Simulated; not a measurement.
**CH3GeNS: one molecule under many settings**

Aim: run CH3GeNS under a spread of inputs, and see what each costs and gives.

Program: an electronic-structure code, Gaussian basis. Level of theory: the settings change from run to run. These are calculated values, not measurements.

### Step 1. The geometry

The structure was relaxed beforehand with PBE0-D4 in a triple-zeta def2 set.

SMILES `S=C=[N][GeH3]`, 7 atoms, charge 0, spin multiplicity 1.

Atoms are counted from 1 here; the program's logs count them from 0.

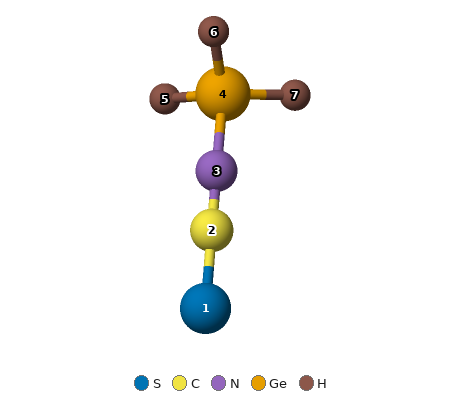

The geometry (sulfur blue, carbon yellow, nitrogen purple, germanium amber, hydrogen brown); atoms are numbered from 1 in the order of the file.

Geometry (Å):

```xyz
7
charge 0, multiplicity 1
S     0.4573   -3.1593    1.1175
C     0.2068   -1.6468    0.7646
N     0.0094   -0.4988    0.5371
Ge   -0.1406    1.0455   -0.4327
H    -1.0233    0.7333   -1.6454
H    -0.7871    2.0705    0.5000
H     1.2775    1.4556   -0.8411
```

### Step 2. r2SCAN50/cc-pVDZ

Set apart from the defaults: multiplicity 3.

in.yaml reads:

```yaml
crystal:
  periodic: [false, false, false]
  atoms:
    - {symbol: S, position_ang: [0.457323, -3.159306, 1.117534]}
    - {symbol: C, position_ang: [0.206781, -1.646752, 0.764553]}
    - {symbol: N, position_ang: [0.009370, -0.498807, 0.537124]}
    - {symbol: Ge, position_ang: [-0.140634, 1.045474, -0.432710]}
    - {symbol: H, position_ang: [-1.023282, 0.733308, -1.645419]}
    - {symbol: H, position_ang: [-0.787076, 2.070532, 0.499984]}
    - {symbol: H, position_ang: [1.277498, 1.455560, -0.841066]}
basis:
  gaussian: {orbitals: cc-pVDZ}
magnetization: {spin_polarized: true, initial_magnetization: 2}
hamiltonian: {xc: {name: r2SCAN50}}
```

Launch:

```
$ dft run in.yaml --threads 2 --pin off --events-out ev --progress --plain --max-ram 32768MiB --backend cpu
```

Output:

```text
Functional definition: r2SCAN50
  name "r2SCAN50"
  cite "Bursch, Neugebauer, Ehlert & Grimme, J. Chem. Phys. 156, 134105 (2022) doi:10.1063/5.0086040"
  cite "Furness, Kaplan, Ning, Perdew & Sun, J. Phys. Chem. Lett. 11, 8208 (2020) doi:10.1021/acs.jpclett.0c02405"
  cite "Furness, Kaplan, Ning, Perdew & Sun, J. Phys. Chem. Lett. 11, 9248 (2020) doi:10.1021/acs.jpclett.0c03077"
  parent r2scan
  parameter a = 0.5
  parameter k0 = 0.174
  parameter k1 = 0.065
  parameter a1 = 4.9479
  exchange = (1 - a)*r2scan_x(k0 = k0, k1 = k1, a1 = a1) + a*exact_x
  correlation = r2scan_c
918 factors; integrals over basis functions are off by at most 8.8e-4 eV
mean field evaluation 1: about -69916.2672 eV, gradient 2.5e1 eV
mean field evaluation 2: about -69912.9359 eV, gradient 3.6e1 eV
mean field evaluation 4: about -69919.4222 eV, gradient 2.4e0 eV
mean field evaluation 8: about -69919.4794 eV, gradient 1.5e-1 eV
mean field evaluation 16: about -69919.7131 eV, gradient 2.0e-1 eV
mean field evaluation 32: about -69919.7329 eV, gradient 7.5e-6 eV
mean field -69919.73286111 eV, -2569.5027893488 hartree, gradient 7.5e-6 eV, S^2 2.013401; 4 other end points of the search recorded, 0 dependent functions left out
reference -69919.73286761 eV, -2569.5027895875 hartree; 33, 31 occupied and 55, 57 virtual orbitals, 918 factors
Total energy: -69919.73286761 eV, -2569.5027895875 hartree
```

It took 21 s on 2 threads of AMD EPYC 7R13, shared host.

⟨S²⟩ 2.013.

### Step 3. r2SCAN0/def2-SVP

This run has a grid of angular degree 11.

in.yaml, as its differences from that of step 2:

```diff
@@ -11,4 +11,4 @@
 basis:
-  gaussian: {orbitals: cc-pVDZ}
-magnetization: {spin_polarized: true, initial_magnetization: 2}
-hamiltonian: {xc: {name: r2SCAN50}}
+  gaussian: {orbitals: def2-SVP, final_grid: {core_spheres: 5, valence_spheres: 4, degree: 11}}
+hamiltonian: {xc: {name: r2SCAN0}}
+output: {forces: true}
```

Launched as before.

Output:

```text
Functional definition: r2SCAN0
  name "r2SCAN0"
  cite "Bursch, Neugebauer, Ehlert & Grimme, J. Chem. Phys. 156, 134105 (2022) doi:10.1063/5.0086040"
  cite "Furness, Kaplan, Ning, Perdew & Sun, J. Phys. Chem. Lett. 11, 8208 (2020) doi:10.1021/acs.jpclett.0c02405"
  cite "Furness, Kaplan, Ning, Perdew & Sun, J. Phys. Chem. Lett. 11, 9248 (2020) doi:10.1021/acs.jpclett.0c03077"
  parent r2scan
  parameter a = 0.25
  parameter k0 = 0.174
  parameter k1 = 0.065
  parameter a1 = 4.9479
  exchange = (1 - a)*r2scan_x(k0 = k0, k1 = k1, a1 = a1) + a*exact_x
  correlation = r2scan_c
917 factors; integrals over basis functions are off by at most 1.4e-3 eV
mean field evaluation 1: about -69909.9115 eV, gradient 4.3e1 eV
mean field evaluation 2: about -69900.2935 eV, gradient 7.4e1 eV
mean field evaluation 4: about -69913.5576 eV, gradient 3.9e0 eV
mean field evaluation 8: about -69913.6306 eV, gradient 5.3e-1 eV
mean field evaluation 16: about -69913.6312 eV, gradient 5.9e-5 eV
mean field -69913.63124867 eV, -2569.2785592272 hartree, gradient 5.9e-5 eV, S^2 0.000000; 0 other end points of the search recorded, 0 dependent functions left out
the calculation of the forces begins
reference -69913.63125544 eV, -2569.2785594762 hartree; 32, 32 occupied and 61, 61 virtual orbitals, 917 factors
Total energy: -69913.63125544 eV, -2569.2785594762 hartree
Atom 0 at     0.457323    -3.159306     1.117534 Å, force     0.024757    -0.089173    -0.019699 eV/Å
Atom 1 at     0.206781    -1.646752     0.764553 Å, force     0.014213    -0.239542     0.180107 eV/Å
Atom 2 at     0.009370    -0.498807     0.537124 Å, force    -0.035117     0.365551    -0.254172 eV/Å
Atom 3 at    -0.140634     1.045474    -0.432710 Å, force    -0.002282     0.053728     0.076080 eV/Å
Atom 4 at    -1.023282     0.733308    -1.645419 Å, force     0.058669     0.016125     0.098299 eV/Å
Atom 5 at    -0.787076     2.070532     0.499984 Å, force     0.065738    -0.075811    -0.121752 eV/Å
Atom 6 at     1.277498     1.455560    -0.841066 Å, force    -0.125977    -0.030877     0.041137 eV/Å
Dipole moment:    -0.076900     0.638837    -0.318519 e Å
```

Run time: 2.1 s. Hardware: 2 threads of AMD EPYC 7R13, shared host.

Largest force 0.447 eV/Å, dipole 3.45 D.

### Step 4. RPA/def2-SVP

Options: multiplicity 3, coordinates scaled by 1.12, a grid of angular degree 11.

in.yaml reads:

```yaml
crystal:
  periodic: [false, false, false]
  atoms:
    - {symbol: S, position_ang: [0.512201, -3.538423, 1.251638]}
    - {symbol: C, position_ang: [0.231594, -1.844362, 0.856299]}
    - {symbol: N, position_ang: [0.010495, -0.558663, 0.601579]}
    - {symbol: Ge, position_ang: [-0.157510, 1.170931, -0.484635]}
    - {symbol: H, position_ang: [-1.146076, 0.821305, -1.842869]}
    - {symbol: H, position_ang: [-0.881525, 2.318996, 0.559982]}
    - {symbol: H, position_ang: [1.430798, 1.630227, -0.941994]}
basis:
  gaussian: {orbitals: def2-SVP, final_grid: {core_spheres: 5, valence_spheres: 4, degree: 11}}
magnetization: {spin_polarized: true, initial_magnetization: 2}
hamiltonian: {xc: {name: PBE}}
correlation: {method: rpa}
```

The command is unchanged.

Output:

```text
Functional definition: PBE
  name "PBE"
  cite "Perdew, Burke & Ernzerhof, Phys. Rev. Lett. 77, 3865 (1996) doi:10.1103/PhysRevLett.77.3865"
  parent pbe
  parameter kappa = 0.804
  parameter beta = 0.06672455060314922
  exchange = pbe_x(kappa = kappa, mu = beta*pi^2/3)
  correlation = pbe_c(beta = beta)
915 factors; integrals over basis functions are off by at most 1.1e-3 eV
mean field evaluation 1: about -69885.8740 eV, gradient 4.4e1 eV
mean field evaluation 2: about -69885.8613 eV, gradient 4.4e1 eV
mean field evaluation 4: about -69891.6803 eV, gradient 2.6e1 eV
mean field evaluation 8: about -69895.4957 eV, gradient 1.3e0 eV
mean field evaluation 16: about -69895.5029 eV, gradient 5.0e-3 eV
mean field evaluation 32: about -69895.5029 eV, gradient 1.2e-5 eV
mean field evaluation 64: about -69895.5027 eV, gradient 4.9e-2 eV
mean field evaluation 96: about -69895.4854 eV, gradient 2.5e-1 eV
mean field evaluation 128: about -69895.5027 eV, gradient 1.2e-1 eV
mean field -69895.50287923 eV, -2568.6123539384 hartree, gradient 4.9e-6 eV, S^2 2.003540; 8 other end points of the search recorded, 0 dependent functions left out
16 core orbitals not correlated: weight in the atoms' cores, before any rotation towards them, 1.000 or more for the frozen orbitals, at most 0.000 for the correlated occupied ones
reference -69830.10544097 eV, -2566.2090424101 hartree; 17, 15 occupied and 60, 62 virtual orbitals, 915 factors
Total energy: -69858.30246783 eV, -2567.2452640346 hartree
```

It took 13 s on 2 threads of AMD EPYC 7R13, shared host.

⟨S²⟩ 2.004.

### Step 5. rPW86-PBE/def2-mTZVPP

Options: D3(BJ) dispersion.

in.yaml reads:

```yaml
crystal:
  periodic: [false, false, false]
  atoms:
    - {symbol: S, position_ang: [0.457323, -3.159306, 1.117534]}
    - {symbol: C, position_ang: [0.206781, -1.646752, 0.764553]}
    - {symbol: N, position_ang: [0.009370, -0.498807, 0.537124]}
    - {symbol: Ge, position_ang: [-0.140634, 1.045474, -0.432710]}
    - {symbol: H, position_ang: [-1.023282, 0.733308, -1.645419]}
    - {symbol: H, position_ang: [-0.787076, 2.070532, 0.499984]}
    - {symbol: H, position_ang: [1.277498, 1.455560, -0.841066]}
basis:
  gaussian: {orbitals: def2-mTZVPP}
hamiltonian: {xc: {name: rPW86-PBE}, dispersion: d3bj}
output: {forces: true}
```

Same command.

Output:

```text
Functional definition: rPW86-PBE
  name "rPW86-PBE"
  cite "Murray, Lee & Langreth, J. Chem. Theory Comput. 5, 2754 (2009) doi:10.1021/ct900365q"
  cite "Perdew, Burke & Ernzerhof, Phys. Rev. Lett. 77, 3865 (1996) doi:10.1103/PhysRevLett.77.3865"
  parent pbe
  exchange = rpw86_x
  correlation = pbe_c
1103 factors; their error is unknown
mean field evaluation 1: about -69953.2088 eV, gradient 8.7e1 eV
mean field evaluation 2: about -69870.3231 eV, gradient 1.8e2 eV
mean field evaluation 4: about -69963.0110 eV, gradient 4.9e1 eV
mean field evaluation 8: about -69967.7761 eV, gradient 1.3e-1 eV
mean field evaluation 16: about -69967.7506 eV, gradient 4.2e-4 eV
mean field -69967.75058868 eV, -2571.2674082895 hartree, gradient 1.6e-5 eV, S^2 0.000000; 0 other end points of the search recorded, 0 dependent functions left out
the calculation of the forces begins
reference -69967.75068858 eV, -2571.2674119607 hartree; 32, 32 occupied and 89, 89 virtual orbitals, 1103 factors
Total energy: -69967.90097075 eV, -2571.2729347282 hartree
Atom 0 at     0.457323    -3.159306     1.117534 Å, force     0.158149    -0.962628     0.231950 eV/Å
Atom 1 at     0.206781    -1.646752     0.764553 Å, force     0.081431    -0.405386     0.016926 eV/Å
Atom 2 at     0.009370    -0.498807     0.537124 Å, force    -0.191051     0.825762     0.110153 eV/Å
Atom 3 at    -0.140634     1.045474    -0.432710 Å, force    -0.037429     0.409709    -0.273650 eV/Å
Atom 4 at    -1.023282     0.733308    -1.645419 Å, force    -0.093859    -0.023579    -0.132749 eV/Å
Atom 5 at    -0.787076     2.070532     0.499984 Å, force    -0.064803     0.104342     0.094425 eV/Å
Atom 6 at     1.277498     1.455560    -0.841066 Å, force     0.147562     0.051781    -0.047056 eV/Å
Dipole moment:    -0.078679     0.641245    -0.307196 e Å
```

Wall time 3.9 s (2 threads of AMD EPYC 7R13, shared host).

Largest force 1.003 eV/Å, dipole 3.44 D.

### Step 6. revPBE/x2c-TZVPPall

Set apart from the defaults: D3(BJ) dispersion.

in.yaml, as its differences from that of step 5:

```diff
@@ -11,4 +11,4 @@
 basis:
-  gaussian: {orbitals: def2-mTZVPP}
-hamiltonian: {xc: {name: rPW86-PBE}, dispersion: d3bj}
+  gaussian: {orbitals: x2c-TZVPPall}
+hamiltonian: {xc: {name: revPBE}, dispersion: d3bj}
 output: {forces: true}
```

The command is unchanged.

Output:

```text
Functional definition: revPBE
  name "revPBE"
  cite "Zhang & Yang, Phys. Rev. Lett. 80, 890 (1998) doi:10.1103/PhysRevLett.80.890"
  cite "Perdew, Burke & Ernzerhof, Phys. Rev. Lett. 77, 3865 (1996) doi:10.1103/PhysRevLett.77.3865"
  parameter kappa = 1.245
  parameter beta = 0.06672455060314922
  exchange = pbe_x(kappa = kappa, mu = beta*pi^2/3)
  correlation = pbe_c(beta = beta)
1184 factors; their error is unknown
mean field evaluation 1: about -70535.4954 eV, gradient 8.3e1 eV
mean field evaluation 2: about -70454.9184 eV, gradient 1.8e2 eV
mean field evaluation 4: about -70544.9096 eV, gradient 4.6e1 eV
mean field evaluation 8: about -70549.0456 eV, gradient 1.3e-1 eV
mean field evaluation 16: about -70549.0294 eV, gradient 2.0e-3 eV
mean field -70549.02942601 eV, -2592.6290115561 hartree, gradient 1.4e-5 eV, S^2 0.000000; 0 other end points of the search recorded, 0 dependent functions left out
the calculation of the forces begins
reference -70549.02947620 eV, -2592.6290134005 hartree; 32, 32 occupied and 162, 162 virtual orbitals, 1184 factors
Total energy: -70549.38761023 eV, -2592.6421745835 hartree
Relativity: scalar
Atom 0 at     0.457323    -3.159306     1.117534 Å, force     0.101585    -0.622615     0.153919 eV/Å
Atom 1 at     0.206781    -1.646752     0.764553 Å, force     0.179523    -0.974190     0.127239 eV/Å
Atom 2 at     0.009370    -0.498807     0.537124 Å, force    -0.254391     1.273497    -0.053324 eV/Å
Atom 3 at    -0.140634     1.045474    -0.432710 Å, force    -0.023532     0.262602    -0.181463 eV/Å
Atom 4 at    -1.023282     0.733308    -1.645419 Å, force    -0.067142    -0.027073    -0.089930 eV/Å
Atom 5 at    -0.787076     2.070532     0.499984 Å, force    -0.043012     0.060803     0.070750 eV/Å
Atom 6 at     1.277498     1.455560    -0.841066 Å, force     0.106970     0.026976    -0.027190 eV/Å
Dipole moment:    -0.074435     0.605050    -0.289569 e Å
```

Wall time 3.3 s (2 threads of AMD EPYC 7R13, shared host).

Largest force 1.300 eV/Å, dipole 3.24 D.

[end of part 1 of 2]
